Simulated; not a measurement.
# Monte Carlo simulation of the spins in ZnCr₂S₄

Kalininite (ZnCr₂S₄) in the cubic space group Fd3̄m, with a = 9.986 Å. Classical Heisenberg spins (864 of them), simulated by Monte Carlo with exchange couplings computed with PBE with a Hubbard term (U − J = 3.5 eV on Cr, a chosen value on which the result depends).

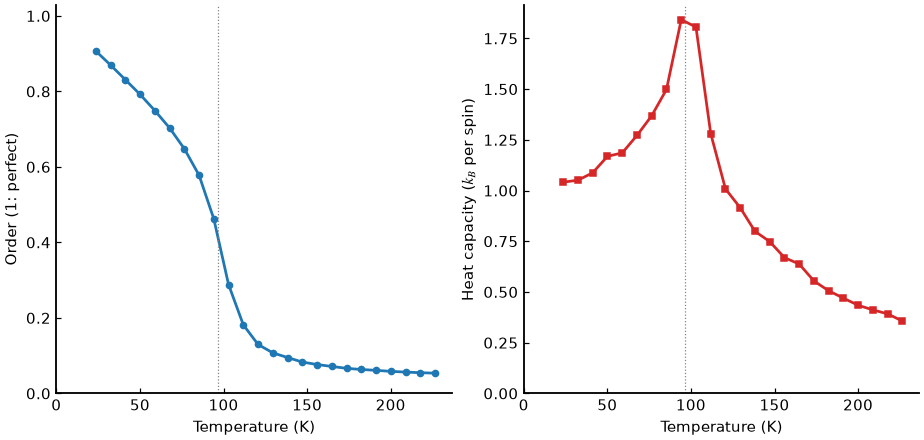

The heat capacity peaks near 96 K, where the ferromagnetic order breaks down; the grid of temperatures makes this uncertain by some 9 K. Mean-field theory with the same couplings puts the transition at 195 K, about 100 % higher, because it leaves out the fluctuations of neighbouring spins. Couplings and temperature belong to the order that was computed; the real material may order differently. Above the peak a little order remains because the simulated piece of crystal is finite, and the scatter of the points is statistical. Towards low temperature the heat capacity tends to one k_B per spin, not to zero: the spins are classical vectors.

Measured cost: 19 min on 4 threads of Arm Neoverse V1, shared host (SCF, exchange couplings and bands, from a saved state, PBE+U, spin-polarised, ZnCr2S4, 14 atoms, k-mesh 4×4×4, cutoff 420 eV). The earlier runs whose files it reads are not counted.
